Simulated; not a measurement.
## Single-point calculation of HfSiF

- system: HfSiF (3 atoms in the cell)
- method: DFT, PBE, plane waves, PAW, spin-polarised

The structure was made by a generator, so it may or may not be a known phase. Figures and captions count atoms from 1; the log counts them from 0 in places.

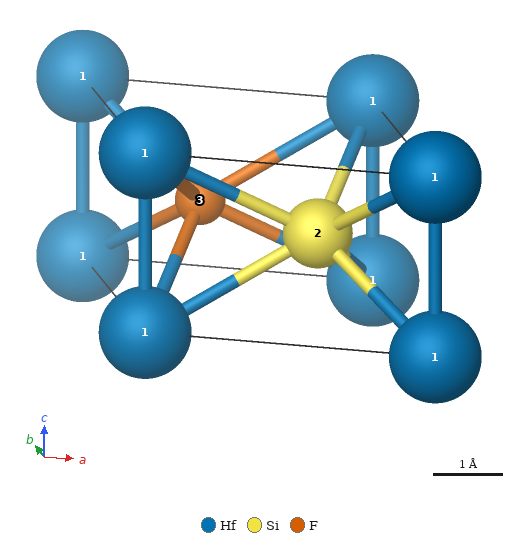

**Figure 1.** The structure as given in the input (ball-and-stick view of the cell of the calculation, seen slightly off an axis; atoms are numbered from 1 in the order of the input).

### Input file
```yaml
crystal:
  lattice:
    - [4.4389311945, -3.4e-09, 0.0]
    - [-2.2194655943, 3.8442271818, 0.0]
    - [0.0, 0.0, 2.7007746465]
  atoms:
    - { symbol: Hf, position: [0.0, 0.0, 0.0] }
    - { symbol: Si, position: [0.6666666667, 0.3333333333, 0.5] }
    - { symbol: F, position: [0.3333333333, 0.6666666667, 0.5] }
basis:
  ecutwfc: 420
kpoints:
  mp_grid: { grid: [10, 10, 10] }
hamiltonian:
  xc: pbe
scf:
  occupations: { method: gaussian, width: 0.1 }
  mixing: { algorithm: msr1, beta: 0.1 }
output:
  forces: true
  eigenvalues: true
  stress: true
magnetization:
  spin_polarized: true
```

Hardware: 1 thread of Intel Xeon @ 2.70GHz, 189 GiB of memory available, shared host.

Launched with:
```bash
dft run input.yaml --threads 1 --pin off --max-ram 2560MiB --backend cpu --events-out ev --progress --plain --runs-dir out
```

### Output
```
band count auto-derived: 24 (N_el = 37.0; filled up to band 19; 23 by the electrons, moments and atoms)
Engine: dft, x86_64-unknown-linux-gnu
Pseudopotentials: kind: paw
Pseudopotential: Hf, paw, valence charge 26, recommended cutoff 420 eV (normal), Hf.paw
Pseudopotential: Si, paw, valence charge 4, recommended cutoff 420 eV (normal), Si.paw
Pseudopotential: F, paw, valence charge 7, recommended cutoff 420 eV (normal), F.paw
Functional definition: PBE
  parameter kappa = 0.804
  parameter beta = 0.06672455060314922
  exchange = pbe_x(kappa = kappa, mu = beta*pi^2/3)
  correlation = pbe_c(beta = beta)
Crystal: 3 atoms, lattice volume = 46.087 Å³
Basis set: ecut = 420 eV, 927 PW (Γ), exchange–correlation on 60×60×40 points (8 copies of the dense FFT grid, shifted against one another)
Bands: 24, of which v1, the nominal top of the filled ones, is band 19 counted from 1 (18 counted from 0)
Symmetry: 12 space group operations
Space group: P-6m2 (ITA 187), of the structure as read, at distance tolerance 3.6e-5 Å
k-points: 84 of 1000 (time reversal used)
Non-local potential: Hf, projectors of the file, l = 0: 3, l = 1: 2, l = 2: 2, l = 3: 3
Non-local potential: Si, projectors of the file, l = 0: 2, l = 1: 2, l = 2: 2
Non-local potential: F, projectors of the file, l = 0: 2, l = 1: 2, l = 2: 1
PAW form: soft (Blöchl's): semilocal exchange-correlation on the pseudo side does not see the compensation charge
PAW one-centre angular grid: Hf, 590 points (default); XC on 64 Gauss nodes
PAW one-centre angular grid: Si, 110 points (default); XC on 64 Gauss nodes
PAW one-centre angular grid: F, 110 points (default); XC on 64 Gauss nodes
Initial density: superposition of atomic densities (chi_scale 0.1, normalization cell, long waves kept (reshape's long-wave potential 0.02 eV rms))
Initial wavefunctions: pseudopotential atomic-orbital guess
Functional: x = pbe(κ = 0.804, μ = 0.2195149727645171), c = pbe(β = 0.06672455060314922)
SCF iter   1: F=—  HF=-17199.132944 eV  |F-HF|=—  |Δ(HF+E_count)|=         —  Δρ=3.35e-1 (↑3.35e-1 ↓3.35e-1)  dr2=3.09e2  dr2_m=0.00e0  M=0.000 μB ∫|m|=0.000 μB  β_m=0.10  ethr=3.10e-3  ⟨swp⟩=5.7  Hψ=8779  notcnv=0
preconditioner: auto → none  [metal: Δε(μ)=0.003 eV  Ē_g=15.003 eV  σ=0.100 eV  W_gap=0.02  n_scr=8 (ndim 8)  ℏωp=29.5 eV  f_vac=0.000  D(μ)=1.55/eV (n_scr^D=8)  sad-step TF]
SCF iter   2: F=—  HF=-17178.623449 eV  |F-HF|=—  |Δ(HF+E_count)|=    2.05e1  Δρ=2.46e-1 (↑2.46e-1 ↓2.46e-1)  dr2=1.68e2  dr2_m=0.00e0  M=0.000 μB ∫|m|=0.000 μB  β_m=0.24  ethr=3.10e-3  ⟨swp⟩=4.6  Hψ=5097  notcnv=0  defer=80
SCF iter   3: F=—  HF=-17169.490689 eV  |F-HF|=—  |Δ(HF+E_count)|=    9.13e0  Δρ=1.25e-1 (↑1.25e-1 ↓1.25e-1)  dr2=1.58e1  dr2_m=0.00e0  M=0.000 μB ∫|m|=0.000 μB  β_m=0.22  ethr=3.10e-3  ⟨swp⟩=5.0  Hψ=7287  notcnv=0  defer=63
SCF iter   4: F=—  HF=-17166.917779 eV  |F-HF|=—  |Δ(HF+E_count)|=    2.57e0  Δρ=8.63e-2 (↑8.63e-2 ↓8.63e-2)  dr2=7.62e0  dr2_m=0.00e0  M=0.000 μB ∫|m|=0.000 μB  β_m=0.50  ethr=3.10e-3  ⟨swp⟩=2.2  Hψ=4296  notcnv=0  defer=86
SCF iter   5: F=—  HF=-17163.121669 eV  |F-HF|=—  |Δ(HF+E_count)|=    3.80e0  Δρ=4.97e-2 (↑3.12e-2 ↓4.97e-2)  dr2=7.32e-1  dr2_m=4.70e-1  M=2.257 μB ∫|m|=2.257 μB  ethr=3.10e-3  ⟨swp⟩=3.9  Hψ=5555  notcnv=0  defer=92
Mixer restart at iter 5: flushing history
SCF iter   6: F=—  HF=-17164.732882 eV  |F-HF|=—  |Δ(HF+E_count)|=         —  Δρ=3.93e-2 (↑3.93e-2 ↓2.40e-2)  dr2=5.17e-1  dr2_m=2.45e-1  M=0.572 μB ∫|m|=0.592 μB  β_m=0.50  ethr=1.98e-3  ⟨swp⟩=4.2  Hψ=8922  notcnv=0  defer=30
SCF iter   7: F=—  HF=-17164.925597 eV  |F-HF|=—  |Δ(HF+E_count)|=   1.93e-1  Δρ=2.48e-2 (↑1.76e-2 ↓2.48e-2)  dr2=4.65e-1  dr2_m=1.03e-1  M=0.348 μB ∫|m|=0.364 μB  β_m=0.47  ethr=1.40e-3  ⟨swp⟩=2.6  Hψ=8357  notcnv=0  defer=117
SCF iter   8: F=—  HF=-17164.913466 eV  |F-HF|=—  |Δ(HF+E_count)|=   1.21e-2  Δρ=1.73e-2 (↑1.73e-2 ↓1.20e-2)  dr2=1.19e-1  dr2_m=5.76e-2  M=0.250 μB ∫|m|=0.264 μB  β_m=0.48  ethr=1.26e-3  ⟨swp⟩=2.7  Hψ=8261  notcnv=0  defer=179
SCF iter   9: F=—  HF=-17164.959069 eV  |F-HF|=—  |Δ(HF+E_count)|=   4.56e-2  Δρ=8.65e-3 (↑8.65e-3 ↓5.62e-3)  dr2=1.79e-2  dr2_m=1.54e-2  M=0.147 μB ∫|m|=0.155 μB  β_m=0.50  ethr=3.21e-4  ⟨swp⟩=2.4  Hψ=7423  notcnv=0  defer=177
SCF iter  10: F=—  HF=-17164.976304 eV  |F-HF|=—  |Δ(HF+E_count)|=   1.72e-2  Δρ=2.49e-3 (↑2.35e-3 ↓2.49e-3)  dr2=3.08e-3  dr2_m=2.17e-3  M=0.063 μB ∫|m|=0.067 μB  β_m=0.48  ethr=4.84e-5  ⟨swp⟩=2.0  Hψ=6846  notcnv=0  defer=177
Mixer restart at iter 10: flushing history
SCF iter  11: F=—  HF=-17164.979493 eV  |F-HF|=—  |Δ(HF+E_count)|=         —  Δρ=3.78e-4 (↑3.78e-4 ↓3.78e-4)  dr2=2.36e-4  dr2_m=0.00e0  M=0.000 μB ∫|m|=0.000 μB  β_m=0.48  ethr=8.34e-6  ⟨swp⟩=5.1  Hψ=6667  notcnv=0  defer=49
SCF iter  12: F=—  HF=-17164.979467 eV  |F-HF|=—  |Δ(HF+E_count)|=   2.56e-5  Δρ=3.32e-4 (↑3.32e-4 ↓3.32e-4)  dr2=1.66e-4  dr2_m=0.00e0  M=0.000 μB ∫|m|=0.000 μB  β_m=0.39  ethr=6.37e-7  ⟨swp⟩=2.0  Hψ=3904  notcnv=0  defer=48
SCF iter  13: F=—  HF=-17164.979434 eV  |F-HF|=—  |Δ(HF+E_count)|=   3.33e-5  Δρ=5.31e-5 (↑5.31e-5 ↓5.31e-5)  dr2=4.22e-6  dr2_m=0.00e0  M=0.000 μB ∫|m|=0.000 μB  β_m=0.39  ethr=4.48e-7  ⟨swp⟩=2.0  Hψ=3104  notcnv=0  defer=48
SCF iter  14: F=—  HF=-17164.979423 eV  |F-HF|=—  |Δ(HF+E_count)|=   1.11e-5  Δρ=2.97e-5 (↑2.97e-5 ↓2.97e-5)  dr2=1.01e-6  dr2_m=0.00e0  M=0.000 μB ∫|m|=0.000 μB  β_m=0.45  ethr=1.14e-8  ⟨swp⟩=2.0  Hψ=2471  notcnv=0  defer=48
SCF iter  15: F=—  HF=-17164.979423 eV  |F-HF|=—  |Δ(HF+E_count)|=   1.20e-7  Δρ=1.31e-5 (↑1.31e-5 ↓1.31e-5)  dr2=2.38e-7  dr2_m=0.00e0  M=0.000 μB ∫|m|=0.000 μB  β_m=0.43  ethr=2.74e-9  ⟨swp⟩=2.0  Hψ=3482  notcnv=0  defer=48
SCF iter  16: F=-17164.979423 eV  HF=-17164.979423 eV  |F-HF|=3.77e-9  |Δ(HF+E_count)|=   1.38e-8  Δρ=3.24e-6 (↑3.24e-6 ↓3.24e-6)  dr2=9.52e-9  dr2_m=0.00e0  M=0.000 μB ∫|m|=0.000 μB  ethr=2.70e-10  ⟨swp⟩=7.9  Hψ=7991  notcnv=0
SCF 1 converged in 16 iterations: F = -17164.979423 eV  dr2 = 9.52e-9
  greatest PAW one-centre occupation: 0.998 electrons in one spin orbital (limit 2), on the Hf atom at site 0 (counted from 0), in its partial waves of l = 3
```

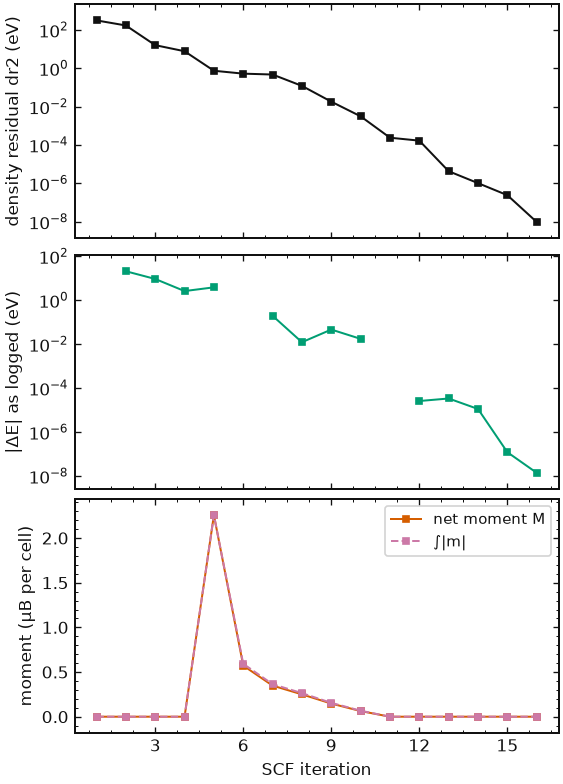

**Figure 2.** Convergence of the self-consistent field: density residual dr2, size of the energy change and magnetic moment against the SCF iteration. The residual falls at every step. The net moment starts and ends at 0.0 μB per cell, with excursions between 0.0 and 2.3 on the way, and ∫|m| falls to zero.

```
SCF converged after 16 iterations
Magnetization: 0.0000 μB (18.5000 up, 18.5000 down)
Absolute magnetization: 0.0000 μB (∫|ρ↑−ρ↓|)
Spin contamination: 0.0000 ħ² per cell (⟨S²⟩ above its minimum at these occupations)
Per-site moments (μB) at R_I (Å): [(0.0, 1.1140695416812503), (0.0, 1.0571624745258779), (0.0, 1.0571624745258779)]
Free energy (F): -17164.979423 eV
Harris-Foulkes:  -17164.979423 eV  (|F-HF|=3.77e-9)
Internal energy: -17164.972777 eV  (E = F + TS)
E sigma→0 (E₀):  -17164.976100 eV
Entropy (-TS):   -0.006646 eV (-2.215 meV/atom)
Fermi energy:    13.490688 eV
--- Per-component energies (eV) ---
  E_band       = -74.753593
  E_kinetic    = 669.936094
  E_local      = -6811.409188  (includes V_loc(G=0)·N_el)
  E_nonlocal   = -1145.833954
  E_hartree    = 3135.362634
  E_xc         = -434.890024
  E_vxc        = -415.112419  (∫ρ·V_xc dr)
  E_paw        = -7639.186474  (= ΣΔE_a)
  E_vpaw       = 1356.943311  (= ΣTr[D̂ρ^β])
  E_aug_tail   = 0.002022  (compensation charges beyond the density's cutoff)
  E_ewald      = -4938.953885
  E_smearing   = -0.006646  (= −TS)
  E_closure    = 0.000000  (closes the sum)
  Σ components = -17164.979423   (vs F -17164.979423, Δ=0.00e0)
--- Forces (eV/Å), atoms counted from 1 ---
  atom   1  Hf     0.00000000     0.00000000     0.00000000
  atom   2  Si    -0.00000000    -0.00000000     0.00000000
  atom   3  F     -0.00000000    -0.00000000     0.00000000
  max |Σ_I F_I| component: 7.40e-17 eV/Å
--- Stress (GPa, compression-positive) ---
       -1.350183       0.000000       0.000000
       -0.000000      -1.350183       0.000000
        0.000000       0.000000       1.230908
  P = ⅓ Tr σ = -0.4898 GPa (-4.898 kbar)
--- Band table (eV; the first three rows and the last of 168) ---
  k-point 0 ↑: bands = ["-48.5829", "-17.3171", "-17.3171", "-16.3115", "-9.7376", "1.4634", "1.4706", "1.4706", "1.4826", "1.5293", "1.5293", "1.6043", "4.3449", "7.6588", "7.6588", "10.0996", "11.3906", "12.2210", "12.2210", "18.0130", "18.4084", "18.4084", "18.9910", "18.9910"]
  k-point 1 ↑: bands = ["-48.5697", "-17.2975", "-17.2975", "-16.4870", "-9.7040", "1.4655", "1.4798", "1.4798", "1.4830", "1.5252", "1.5252", "1.5843", "4.5454", "7.7417", "7.7417", "9.8782", "11.9721", "12.2314", "12.2314", "17.3146", "17.3146", "18.1883", "19.7147", "19.7147"]
  k-point 2 ↑: bands = ["-48.5350", "-17.2458", "-17.2458", "-16.9279", "-9.6158", "1.4700", "1.4840", "1.5050", "1.5050", "1.5146", "1.5146", "1.5390", "5.1119", "7.9608", "7.9608", "9.3657", "12.2338", "12.2338", "13.3814", "16.0368", "16.0368", "17.6032", "18.8750", "20.1034"]
  k-point 83 ↓: bands = ["-48.4427", "-17.9707", "-17.1199", "-17.1167", "-9.3884", "1.4503", "1.4831", "1.4841", "1.4889", "1.4944", "1.5774", "1.5782", "6.7191", "7.9022", "8.3435", "9.9308", "10.8680", "11.6095", "14.7852", "15.6090", "16.2546", "16.5324", "17.8233", "19.3467"]
```

### Key numbers

| quantity | value |
| --- | --- |
| outcome | converged |
| space group (tolerance 0.01 Å) | P-6m2 (187) |
| electrons treated | 37 |
| free energy | −17164.9794 eV |
| Fermi energy | 13.491 eV |
| gap on the k-point mesh | none (metallic) |
| net moment of the cell | 0.00 μB |
| integrated absolute moment | 0.00 μB |
| pressure | −0.49 GPa |
| largest force (length of the vector) | under 0.001 eV/Å |
| wall time | 31 s |
| peak memory | 0.48 GiB |

### Remarks

Settings chosen away from the usual ones: magnetization set to {"spin_polarized": true}; kpoints.mp_grid.grid set to [10, 10, 10] (from [12, 12, 12]); scf.mixing.algorithm set to msr1; scf.mixing.beta set to 0.1. These settings are looser than, or depart from, a standard set-up, so the numbers are not reference values for this system. The program warns: spin is on but no starting moments are given. Spin–orbit coupling is left out, which matters for Hf.
